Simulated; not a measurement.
**Geometry relaxation, with input and output: Mo$_{2}$WSe$_{6}$ (part 1 of 2)**

The run: geometry relaxation of Mo$_{2}$WSe$_{6}$ (P1, 9 atoms in the cell). Method and program: DFT PBE, scalar-relativistic, plane waves, PAW, no spin polarisation.

The structure was made by a generator, so it may or may not be a known phase. Figures and captions count atoms from 1; the log counts them from 0 in places.

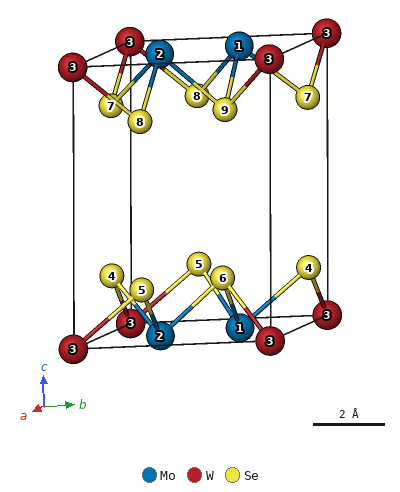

Figure 1. The starting structure (ball-and-stick view of the cell of the calculation, seen slightly off an axis; atoms are numbered from 1 in the order of the input). Near neighbours in the crystal (not all of them lie inside the picture): Mo has 6 Se at 2.41 to 2.67 Å; W has 6 Se at 2.40 to 2.58 Å; Se has 2 Mo at 2.41 to 2.67 Å and 1 W at 2.40 to 2.58 Å.

## Input file
```yaml
crystal:
  lattice:
    - [5.8780205911, -0.0059946438, 0.027900264]
    - [-2.9442018093, 4.9507797742, 0.0086427451]
    - [0.0398583752, 0.0372693816, 8.0566093399]
  atoms:
    - { symbol: Mo, position: [0.3315716634, 0.6494109964, -0.0046685614] }
    - { symbol: Mo, position: [0.6613962985, 0.3408729926, 1.0056174568] }
    - { symbol: W, position: [0.0080900497, -0.0009414141, -4.11138e-05] }
    - { symbol: Se, position: [0.3345854751, -0.0005125624, 0.1988386195] }
    - { symbol: Se, position: [-0.0006942301, 0.3444717956, 0.1995105868] }
    - { symbol: Se, position: [0.689686734, 0.6653386592, 0.204227208] }
    - { symbol: Se, position: [0.3103872446, -0.0094096823, 0.800492738] }
    - { symbol: Se, position: [-0.0118262186, 0.3345548562, 0.7960699616] }
    - { symbol: Se, position: [0.6768029834, 0.6762143587, 0.7999531044] }
basis:
  ecutwfc: 420
kpoints:
  mp_grid: { grid: [3, 3, 2] }
hamiltonian:
  xc: pbe
scf:
  occupations: { method: gaussian, width: 0.1 }
  lower_state_search: "off"
output:
  forces: true
  stress: true
  eigenvalues: true
relax:
  adjacent_minimum: "off"
  f_tol: 0.025
  max_steps: 60
  cell: { stress_tol: 0.25 }
```

Hardware: 1 thread of Intel Xeon (Granite Rapids), 176 GiB of memory available, shared host.

Command:
```bash
dft run input.yaml --threads 1 --pin off --max-ram 2560MiB --backend cpu --events-out ev --progress --plain --runs-dir out
```

## The program's output
```
Engine: dft, x86_64-unknown-linux-gnu
Pseudopotentials: kind: paw
Pseudopotential: Mo, paw, valence charge 14, recommended cutoff 420 eV (normal), Mo.paw
Pseudopotential: W, paw, valence charge 14, recommended cutoff 420 eV (normal), W.paw
Pseudopotential: Se, paw, valence charge 16, recommended cutoff 420 eV (normal), Se.paw
Functional definition: PBE
  parameter kappa = 0.804
  parameter beta = 0.06672455060314922
  exchange = pbe_x(kappa = kappa, mu = beta*pi^2/3)
  correlation = pbe_c(beta = beta)
Crystal: 9 atoms, lattice volume = 234.301 Å³
Basis set: ecut = 420 eV, 4617 PW (Γ), exchange–correlation on 80×80×108 points (8 copies of the dense FFT grid, shifted against one another)
Bands: 83, of which v1, the nominal top of the filled ones, is band 69 counted from 1 (68 counted from 0)
Symmetry: 1 space group operations
Space group: P1 (ITA 1), of the structure as read, at distance tolerance 6.2e-5 Å
k-points: 10 of 18 (time reversal used)
Non-local potential: Mo, projectors of the file, l = 0: 3, l = 1: 2, l = 2: 2, l = 3: 1
Non-local potential: W, projectors of the file, l = 0: 3, l = 1: 2, l = 2: 2, l = 3: 1
Non-local potential: Se, projectors of the file, l = 0: 2, l = 1: 2, l = 2: 3, l = 3: 1
PAW form: soft (Blöchl's): semilocal exchange-correlation on the pseudo side does not see the compensation charge
PAW one-centre angular grid: Mo, 590 points (default); XC on 64 Gauss nodes
PAW one-centre angular grid: W, 590 points (default); XC on 64 Gauss nodes
PAW one-centre angular grid: Se, 590 points (default); XC on 64 Gauss nodes
Initial density: superposition of atomic densities (neutral atoms: chi_scale 0, normalization atom), corrected by the library's trained network
Initial wavefunctions: pseudopotential atomic-orbital guess
Functional: x = pbe(κ = 0.804, μ = 0.2195149727645171), c = pbe(β = 0.06672455060314922)
SCF iter   1: F=—  HF=-53116.414698 eV  |F-HF|=—  |Δ(HF+E_count)|=         —  Δρ=4.82e-3  dr2=3.36e-2  ethr=1.77e-3  ⟨swp⟩=6.2  Hψ=2992  notcnv=0
preconditioner: auto → Resta (q_TF=auto, 2.498 Å⁻¹)  ε∞=5.6  [insulator: Δε(μ)=0.982 eV  Ē_g=8.339 eV  σ=0.100 eV  W_gap=1.00  n_scr=58 (ndim 8)  ℏωp=17.8 eV  f_vac=0.261  D(μ)=0.00/eV (n_scr^D=0)  ε∞_Penn≈5.6]
SCF iter   2: F=—  HF=-53116.422661 eV  |F-HF|=—  |Δ(HF+E_count)|=   7.96e-3  Δρ=2.74e-3  dr2=1.24e-2  ethr=2.43e-5  ⟨swp⟩=2.0  Hψ=1236  notcnv=0  defer=4
SCF iter   3: F=—  HF=-53116.426302 eV  |F-HF|=—  |Δ(HF+E_count)|=   3.64e-3  Δρ=1.70e-3  dr2=8.49e-3  ethr=8.98e-6  ⟨swp⟩=2.0  Hψ=968  notcnv=0  defer=4
SCF iter   4: F=—  HF=-53116.427413 eV  |F-HF|=—  |Δ(HF+E_count)|=   1.11e-3  Δρ=5.46e-4  dr2=1.73e-3  ethr=6.15e-6  ⟨swp⟩=2.0  Hψ=957  notcnv=0  defer=4
SCF iter   5: F=—  HF=-53116.427358 eV  |F-HF|=—  |Δ(HF+E_count)|=   5.50e-5  Δρ=2.26e-4  dr2=2.90e-4  ethr=1.26e-6  ⟨swp⟩=2.0  Hψ=903  notcnv=0  defer=4
SCF iter   6: F=—  HF=-53116.427367 eV  |F-HF|=—  |Δ(HF+E_count)|=   8.62e-6  Δρ=1.45e-4  dr2=1.17e-4  ethr=2.10e-7  ⟨swp⟩=2.0  Hψ=964  notcnv=0  defer=4
SCF iter   7: F=—  HF=-53116.427367 eV  |F-HF|=—  |Δ(HF+E_count)|=   3.55e-7  Δρ=5.25e-5  dr2=2.20e-5  ethr=8.46e-8  ⟨swp⟩=2.0  Hψ=855  notcnv=0  defer=4
SCF iter   8: F=—  HF=-53116.427472 eV  |F-HF|=—  |Δ(HF+E_count)|=   1.05e-4  Δρ=1.94e-5  dr2=2.49e-6  ethr=1.59e-8  ⟨swp⟩=2.0  Hψ=1026  notcnv=0  defer=12
SCF iter   9: F=—  HF=-53116.427473 eV  |F-HF|=—  |Δ(HF+E_count)|=   7.98e-7  Δρ=8.76e-6  dr2=2.27e-7  ethr=1.81e-9  ⟨swp⟩=2.1  Hψ=1415  notcnv=0  defer=12
SCF iter  10: F=-53116.427474 eV  HF=-53116.427474 eV  |F-HF|=1.27e-7  |Δ(HF+E_count)|=   6.58e-7  Δρ=3.41e-6  dr2=3.12e-8  ethr=7.25e-11  ⟨swp⟩=10.5  Hψ=3722  notcnv=0
SCF 1 converged in 10 iterations: F = -53116.427474 eV  dr2 = 3.12e-8
  greatest PAW one-centre occupation: 1.000 electrons in one spin orbital (limit 2), on the Se atom at site 5 (counted from 0), in its partial waves of l = 2
relax step   1: F+E_penalty+E_count = -53116.42747381 eV  Δ(F+E_penalty+E_count) = +0.000e0 eV  max|allowed force component| = 2.025e0 eV/Å  Δτ_max = 0.0000 Å  P = +3.045 GPa  Ω = 234.301 Å³  (10 SCF iters, dr2 threshold 1.00e-7 eV, accepted)
Crystal: 9 atoms, lattice volume = 230.161 Å³
Basis set: ecut = 420 eV, 4533 PW (Γ), exchange–correlation on 80×80×108 points (8 copies of the dense FFT grid, shifted against one another)
Initial density: handed on by an earlier stage of this run
Initial wavefunctions: those handed on with the density
iter 1 solved again at ethr=2.40e-4 eV; its pass at ethr=3.10e-3 eV (dr2=3.31e-1 eV) is discarded
SCF iter   1: F=—  HF=-53116.917473 eV  |F-HF|=—  |Δ(HF+E_count)|=         —  Δρ=1.24e-2  dr2=3.36e-1  ethr=2.40e-4  ⟨swp⟩=1.0  Hψ=4338  notcnv=0
preconditioner: auto → Resta (q_TF=auto, 2.505 Å⁻¹)  ε∞=5.8  [insulator: Δε(μ)=1.213 eV  Ē_g=8.185 eV  σ=0.100 eV  W_gap=1.00  n_scr=54 (ndim 8)  ℏωp=18.0 eV  f_vac=0.242  D(μ)=0.00/eV (n_scr^D=0)  ε∞_Penn≈5.8]
SCF iter   2: F=—  HF=-53116.863113 eV  |F-HF|=—  |Δ(HF+E_count)|=   5.44e-2  Δρ=7.21e-3  dr2=1.19e-1  ethr=2.40e-4  ⟨swp⟩=2.0  Hψ=960  notcnv=0
SCF iter   3: F=—  HF=-53116.871531 eV  |F-HF|=—  |Δ(HF+E_count)|=   8.42e-3  Δρ=7.02e-3  dr2=2.93e-1  ethr=8.65e-5  ⟨swp⟩=2.0  Hψ=1297  notcnv=0  recentre
SCF iter   4: F=—  HF=-53116.845867 eV  |F-HF|=—  |Δ(HF+E_count)|=   2.57e-2  Δρ=1.17e-3  dr2=4.52e-3  ethr=8.65e-5  ⟨swp⟩=2.0  Hψ=1067  notcnv=0
SCF iter   5: F=—  HF=-53116.846231 eV  |F-HF|=—  |Δ(HF+E_count)|=   3.64e-4  Δρ=1.02e-3  dr2=5.98e-3  ethr=3.28e-6  ⟨swp⟩=2.0  Hψ=1153  notcnv=0
SCF iter   6: F=—  HF=-53116.845722 eV  |F-HF|=—  |Δ(HF+E_count)|=   5.09e-4  Δρ=2.36e-4  dr2=4.17e-4  ethr=3.28e-6  ⟨swp⟩=2.0  Hψ=922  notcnv=0
SCF iter   7: F=—  HF=-53116.845892 eV  |F-HF|=—  |Δ(HF+E_count)|=   1.70e-4  Δρ=9.74e-5  dr2=7.68e-5  ethr=3.02e-7  ⟨swp⟩=2.0  Hψ=1228  notcnv=0
SCF iter   8: F=—  HF=-53116.845916 eV  |F-HF|=—  |Δ(HF+E_count)|=   2.34e-5  Δρ=7.67e-5  dr2=4.23e-5  ethr=5.57e-8  ⟨swp⟩=2.0  Hψ=1450  notcnv=0
SCF iter   9: F=—  HF=-53116.845913 eV  |F-HF|=—  |Δ(HF+E_count)|=   2.09e-6  Δρ=3.94e-5  dr2=7.92e-6  ethr=3.07e-8  ⟨swp⟩=2.0  Hψ=1016  notcnv=0
SCF iter  10: F=—  HF=-53116.845914 eV  |F-HF|=—  |Δ(HF+E_count)|=   5.49e-7  Δρ=1.51e-5  dr2=9.37e-7  ethr=5.74e-9  ⟨swp⟩=2.0  Hψ=1118  notcnv=0
SCF iter  11: F=-53116.845914 eV  HF=-53116.845915 eV  |F-HF|=5.52e-7  |Δ(HF+E_count)|=   8.53e-7  Δρ=1.15e-5  dr2=7.46e-7  ethr=6.52e-10  ⟨swp⟩=6.6  Hψ=3487  notcnv=0
SCF 2 converged in 11 iterations: F = -53116.845914 eV  dr2 = 7.46e-7
  greatest PAW one-centre occupation: 1.000 electrons in one spin orbital (limit 2), on the Se atom at site 3 (counted from 0), in its partial waves of l = 2
relax step   2: F+E_penalty+E_count = -53116.84591435 eV  Δ(F+E_penalty+E_count) = -4.184e-1 eV  max|allowed force component| = 1.728e0 eV/Å  Δτ_max = 0.1948 Å  P = -1.122 GPa  Ω = 230.161 Å³  energy of the carried Pulay correction = +4.888e-4 eV  (11 SCF iters, dr2 threshold 9.00e-7 eV, accepted)
Crystal: 9 atoms, lattice volume = 232.874 Å³
Basis set: ecut = 420 eV, 4579 PW (Γ), exchange–correlation on 80×80×108 points (8 copies of the dense FFT grid, shifted against one another)
iter 1 solved again at ethr=6.03e-5 eV; its pass at ethr=3.10e-3 eV (dr2=8.33e-2 eV) is discarded
SCF iter   1: F=—  HF=-53117.133770 eV  |F-HF|=—  |Δ(HF+E_count)|=         —  Δρ=6.12e-3  dr2=7.97e-2  ethr=6.03e-5  ⟨swp⟩=2.0  Hψ=3859  notcnv=0
preconditioner: auto → Resta (q_TF=auto, 2.500 Å⁻¹)  ε∞=5.7  [insulator: Δε(μ)=1.389 eV  Ē_g=8.267 eV  σ=0.100 eV  W_gap=1.00  n_scr=54 (ndim 8)  ℏωp=17.9 eV  f_vac=0.258  D(μ)=0.00/eV (n_scr^D=0)  ε∞_Penn≈5.7]
SCF iter   2: F=—  HF=-53117.118778 eV  |F-HF|=—  |Δ(HF+E_count)|=   1.50e-2  Δρ=3.42e-3  dr2=2.71e-2  ethr=5.78e-5  ⟨swp⟩=1.4  Hψ=870  notcnv=0
SCF iter   3: F=—  HF=-53117.118971 eV  |F-HF|=—  |Δ(HF+E_count)|=   1.92e-4  Δρ=2.65e-3  dr2=4.31e-2  ethr=1.96e-5  ⟨swp⟩=2.9  Hψ=1586  notcnv=0
SCF iter   4: F=—  HF=-53117.115139 eV  |F-HF|=—  |Δ(HF+E_count)|=   3.83e-3  Δρ=6.85e-4  dr2=1.66e-3  ethr=1.96e-5  ⟨swp⟩=2.0  Hψ=870  notcnv=0
SCF iter   5: F=—  HF=-53117.115024 eV  |F-HF|=—  |Δ(HF+E_count)|=   1.15e-4  Δρ=3.65e-4  dr2=9.19e-4  ethr=1.21e-6  ⟨swp⟩=2.0  Hψ=1060  notcnv=0
SCF iter   6: F=—  HF=-53117.114967 eV  |F-HF|=—  |Δ(HF+E_count)|=   5.71e-5  Δρ=2.01e-4  dr2=2.74e-4  ethr=6.66e-7  ⟨swp⟩=2.0  Hψ=909  notcnv=0
SCF iter   7: F=—  HF=-53117.115061 eV  |F-HF|=—  |Δ(HF+E_count)|=   9.46e-5  Δρ=8.90e-5  dr2=4.90e-5  ethr=1.99e-7  ⟨swp⟩=2.0  Hψ=965  notcnv=0
SCF iter   8: F=—  HF=-53117.115065 eV  |F-HF|=—  |Δ(HF+E_count)|=   3.83e-6  Δρ=8.86e-5  dr2=4.22e-5  ethr=3.55e-8  ⟨swp⟩=2.0  Hψ=1180  notcnv=0
SCF iter   9: F=—  HF=-53117.115063 eV  |F-HF|=—  |Δ(HF+E_count)|=   2.03e-6  Δρ=2.86e-5  dr2=4.71e-6  ethr=3.06e-8  ⟨swp⟩=2.0  Hψ=1002  notcnv=0
SCF iter  10: F=-53117.115063 eV  HF=-53117.115063 eV  |F-HF|=1.30e-8  |Δ(HF+E_count)|=   6.74e-7  Δρ=8.63e-6  dr2=2.94e-7  ethr=6.52e-10  ⟨swp⟩=4.3  Hψ=3891  notcnv=0
SCF 3 converged in 10 iterations: F = -53117.115063 eV  dr2 = 2.94e-7
relax step   3: F+E_penalty+E_count = -53117.11506256 eV  Δ(F+E_penalty+E_count) = -2.691e-1 eV  max|allowed force component| = 1.085e-1 eV/Å  Δτ_max = 0.0974 Å  P = +0.646 GPa  Ω = 232.874 Å³  energy of the carried Pulay correction = +1.675e-4 eV  (10 SCF iters, dr2 threshold 9.00e-7 eV, accepted)
Crystal: 9 atoms, lattice volume = 234.696 Å³
Basis set: ecut = 420 eV, 4599 PW (Γ), exchange–correlation on 80×80×108 points (8 copies of the dense FFT grid, shifted against one another)
iter 1 solved again at ethr=4.56e-6 eV; its pass at ethr=3.10e-3 eV (dr2=6.29e-3 eV) is discarded
SCF iter   1: F=—  HF=-53117.120663 eV  |F-HF|=—  |Δ(HF+E_count)|=         —  Δρ=8.36e-4  dr2=5.79e-3  ethr=4.56e-6  ⟨swp⟩=3.0  Hψ=3566  notcnv=0
preconditioner: auto → Resta (q_TF=auto, 2.497 Å⁻¹)  ε∞=5.7  [insulator: Δε(μ)=1.378 eV  Ē_g=8.235 eV  σ=0.100 eV  W_gap=1.00  n_scr=54 (ndim 8)  ℏωp=17.8 eV  f_vac=0.258  D(μ)=0.00/eV (n_scr^D=0)  ε∞_Penn≈5.7]
SCF iter   2: F=—  HF=-53117.119966 eV  |F-HF|=—  |Δ(HF+E_count)|=   6.97e-4  Δρ=4.63e-4  dr2=6.32e-4  ethr=4.20e-6  ⟨swp⟩=2.0  Hψ=989  notcnv=0
SCF iter   3: F=—  HF=-53117.119994 eV  |F-HF|=—  |Δ(HF+E_count)|=   2.81e-5  Δρ=2.10e-4  dr2=2.05e-4  ethr=4.58e-7  ⟨swp⟩=2.0  Hψ=976  notcnv=0
SCF iter   4: F=—  HF=-53117.119981 eV  |F-HF|=—  |Δ(HF+E_count)|=   1.32e-5  Δρ=1.57e-4  dr2=1.45e-4  ethr=1.49e-7  ⟨swp⟩=2.0  Hψ=1032  notcnv=0
SCF iter   5: F=—  HF=-53117.119963 eV  |F-HF|=—  |Δ(HF+E_count)|=   1.71e-5  Δρ=4.18e-5  dr2=9.26e-6  ethr=1.05e-7  ⟨swp⟩=1.8  Hψ=870  notcnv=0
SCF iter   6: F=—  HF=-53117.119964 eV  |F-HF|=—  |Δ(HF+E_count)|=   7.90e-7  Δρ=2.73e-5  dr2=4.01e-6  ethr=6.71e-9  ⟨swp⟩=2.1  Hψ=1114  notcnv=0
SCF iter   7: F=—  HF=-53117.119965 eV  |F-HF|=—  |Δ(HF+E_count)|=   2.41e-7  Δρ=1.85e-5  dr2=2.04e-6  ethr=2.91e-9  ⟨swp⟩=2.0  Hψ=977  notcnv=0
SCF iter   8: F=-53117.119965 eV  HF=-53117.119965 eV  |F-HF|=7.53e-8  |Δ(HF+E_count)|=   4.11e-8  Δρ=6.53e-6  dr2=2.25e-7  ethr=6.52e-10  ⟨swp⟩=3.5  Hψ=2969  notcnv=0
SCF 4 converged in 8 iterations: F = -53117.119965 eV  dr2 = 2.25e-7
relax step   4: F+E_penalty+E_count = -53117.11996464 eV  Δ(F+E_penalty+E_count) = -4.902e-3 eV  max|allowed force component| = 2.562e-2 eV/Å  Δτ_max = 0.0053 Å  P = -0.144 GPa  Ω = 234.696 Å³  energy of the carried Pulay correction = -4.620e-5 eV  (8 SCF iters, dr2 threshold 9.00e-7 eV, accepted)
Crystal: 9 atoms, lattice volume = 234.276 Å³
Basis set: ecut = 420 eV, 4597 PW (Γ), exchange–correlation on 80×80×108 points (8 copies of the dense FFT grid, shifted against one another)
iter 1 solved again at ethr=3.01e-7 eV; its pass at ethr=3.10e-3 eV (dr2=4.16e-4 eV) is discarded
SCF iter   1: F=—  HF=-53117.120323 eV  |F-HF|=—  |Δ(HF+E_count)|=         —  Δρ=2.03e-4  dr2=4.04e-4  ethr=3.01e-7  ⟨swp⟩=3.0  Hψ=3416  notcnv=0
preconditioner: auto → Resta (q_TF=auto, 2.498 Å⁻¹)  ε∞=5.7  [insulator: Δε(μ)=1.392 eV  Ē_g=8.241 eV  σ=0.100 eV  W_gap=1.00  n_scr=54 (ndim 8)  ℏωp=17.8 eV  f_vac=0.257  D(μ)=0.00/eV (n_scr^D=0)  ε∞_Penn≈5.7]
SCF iter   2: F=—  HF=-53117.120277 eV  |F-HF|=—  |Δ(HF+E_count)|=   4.61e-5  Δρ=1.16e-4  dr2=4.59e-5  ethr=2.92e-7  ⟨swp⟩=2.0  Hψ=989  notcnv=0
SCF iter   3: F=—  HF=-53117.120242 eV  |F-HF|=—  |Δ(HF+E_count)|=   3.46e-5  Δρ=5.16e-5  dr2=1.33e-5  ethr=3.33e-8  ⟨swp⟩=2.0  Hψ=1023  notcnv=0
SCF iter   4: F=—  HF=-53117.120404 eV  |F-HF|=—  |Δ(HF+E_count)|=   1.62e-4  Δρ=3.93e-5  dr2=1.08e-5  ethr=9.65e-9  ⟨swp⟩=2.0  Hψ=1053  notcnv=0
SCF iter   5: F=—  HF=-53117.120403 eV  |F-HF|=—  |Δ(HF+E_count)|=   1.21e-6  Δρ=1.04e-5  dr2=5.09e-7  ethr=7.84e-9  ⟨swp⟩=1.4  Hψ=834  notcnv=0
SCF iter   6: F=—  HF=-53117.120403 eV  |F-HF|=—  |Δ(HF+E_count)|=   3.58e-8  Δρ=7.60e-6  dr2=3.04e-7  ethr=3.69e-10  ⟨swp⟩=2.0  Hψ=1038  notcnv=0
SCF iter   7: F=—  HF=-53117.120403 eV  |F-HF|=—  |Δ(HF+E_count)|=   1.29e-8  Δρ=3.71e-6  dr2=7.91e-8  ethr=2.20e-10  ⟨swp⟩=2.0  Hψ=895  notcnv=0
SCF iter   8: F=-53117.120403 eV  HF=-53117.120403 eV  |F-HF|=2.04e-9  |Δ(HF+E_count)|=  2.47e-10  Δρ=1.52e-6  dr2=1.43e-8  ethr=2.97e-11  ⟨swp⟩=4.0  Hψ=2817  notcnv=0
SCF 5 converged in 8 iterations: F = -53117.120403 eV  dr2 = 1.43e-8
relax step   5: F+E_penalty+E_count = -53117.12040290 eV  Δ(F+E_penalty+E_count) = -4.383e-4 eV  max|allowed force component| = 5.025e-3 eV/Å  Δτ_max = 0.0014 Å  P = +0.003 GPa  Ω = 234.276 Å³  energy of the carried Pulay correction = +2.903e-6 eV  (8 SCF iters, dr2 threshold 4.10e-8 eV, accepted)
Basis set: ecut = 420 eV, 4597 PW (Γ), exchange–correlation on 80×80×120 points (8 copies of the dense FFT grid, shifted against one another)
Initial wavefunctions: pseudopotential atomic-orbital guess (no wavefunctions were taken with the density)
iter 1 solved again at ethr=9.15e-8 eV; its pass at ethr=3.10e-3 eV (dr2=1.26e-4 eV) is discarded
SCF iter   1: F=—  HF=-53117.110359 eV  |F-HF|=—  |Δ(HF+E_count)|=         —  Δρ=4.02e-4  dr2=2.79e-5  ethr=9.15e-8  ⟨swp⟩=4.0  Hψ=5341  notcnv=0
preconditioner: auto → Resta (q_TF=auto, 2.498 Å⁻¹)  ε∞=5.7  [insulator: Δε(μ)=1.391 eV  Ē_g=8.235 eV  σ=0.100 eV  W_gap=1.00  n_scr=54 (ndim 8)  ℏωp=17.8 eV  f_vac=0.258  D(μ)=0.00/eV (n_scr^D=0)  ε∞_Penn≈5.7]
SCF iter   2: F=—  HF=-53117.115791 eV  |F-HF|=—  |Δ(HF+E_count)|=   5.43e-3  Δρ=2.03e-4  dr2=3.05e-6  ethr=2.02e-8  ⟨swp⟩=3.5  Hψ=1423  notcnv=0
SCF iter   3: F=—  HF=-53117.119305 eV  |F-HF|=—  |Δ(HF+E_count)|=   3.51e-3  Δρ=8.76e-5  dr2=1.49e-6  ethr=2.21e-9  ⟨swp⟩=3.6  Hψ=1338  notcnv=0
SCF iter   4: F=—  HF=-53117.120315 eV  |F-HF|=—  |Δ(HF+E_count)|=   1.01e-3  Δρ=3.07e-5  dr2=2.03e-6  ethr=1.08e-9  ⟨swp⟩=3.0  Hψ=1252  notcnv=0
SCF iter   5: F=—  HF=-53117.120413 eV  |F-HF|=—  |Δ(HF+E_count)|=   9.79e-5  Δρ=9.18e-6  dr2=4.92e-7  ethr=1.08e-9  ⟨swp⟩=2.0  Hψ=1028  notcnv=0
SCF iter   6: F=—  HF=-53117.120417 eV  |F-HF|=—  |Δ(HF+E_count)|=   4.53e-6  Δρ=4.00e-6  dr2=1.35e-7  ethr=3.57e-10  ⟨swp⟩=2.0  Hψ=972  notcnv=0
SCF iter   7: F=—  HF=-53117.120418 eV  |F-HF|=—  |Δ(HF+E_count)|=   5.74e-7  Δρ=2.55e-6  dr2=6.39e-8  ethr=9.80e-11  ⟨swp⟩=2.0  Hψ=997  notcnv=0
SCF iter   8: F=—  HF=-53117.120418 eV  |F-HF|=—  |Δ(HF+E_count)|=   3.50e-8  Δρ=1.27e-6  dr2=1.76e-8  ethr=4.63e-11  ⟨swp⟩=2.0  Hψ=980  notcnv=0
SCF iter   9: F=-53117.120418 eV  HF=-53117.120418 eV  |F-HF|=6.20e-9  |Δ(HF+E_count)|=   7.68e-9  Δρ=3.93e-7  dr2=3.57e-10  ethr=1.63e-12  ⟨swp⟩=3.9  Hψ=2907  notcnv=0
SCF 6 converged in 9 iterations: F = -53117.120418 eV  dr2 = 3.57e-10
  greatest PAW one-centre occupation: 1.000 electrons in one spin orbital (limit 2), on the Se atom at site 8 (counted from 0), in its partial waves of l = 2
relax step   6: F+E_penalty+E_count = -53117.12041768 eV  Δ(F+E_penalty+E_count) = -1.478e-5 eV  max|allowed force component| = 5.030e-3 eV/Å  Δτ_max = 0.0000 Å  P = +0.002 GPa  Ω = 234.276 Å³  stress off target by 1.79e-2 GPa  SCF on the basis re-selected at this cell (its energy is not comparable with the rows above)  (9 SCF iters)
```

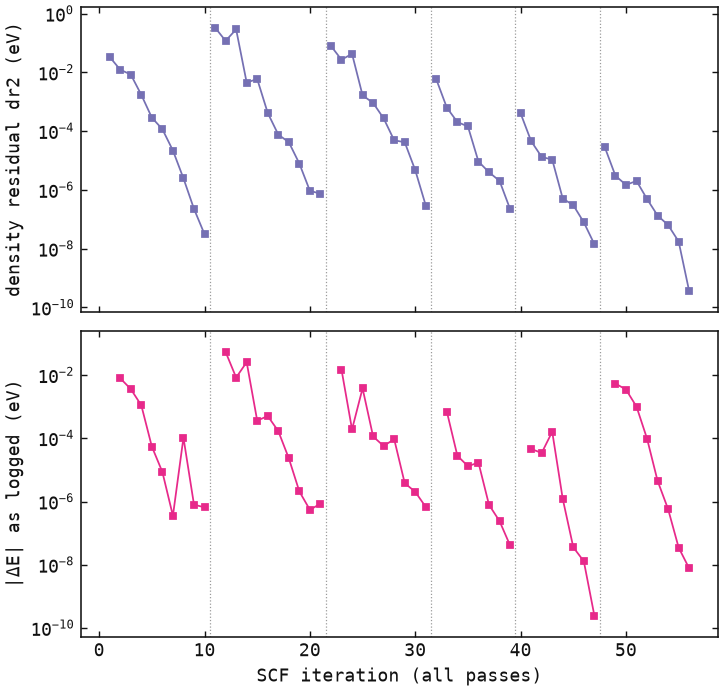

Figure 2. Convergence of the self-consistent field: density residual dr2 and size of the energy change against the SCF iteration. The dotted lines part the SCF passes of the relaxation: geometry steps, rejected trials and re-solves on a re-selected basis. The 6 passes take 8 to 11 iterations each, 56 in all.

Run time: the PBE cell relaxation behind this (9 atoms in its input) took 67 s on one thread of Intel Xeon 6975P-C (Granite Rapids). The machine was shared, and the program was a development build.
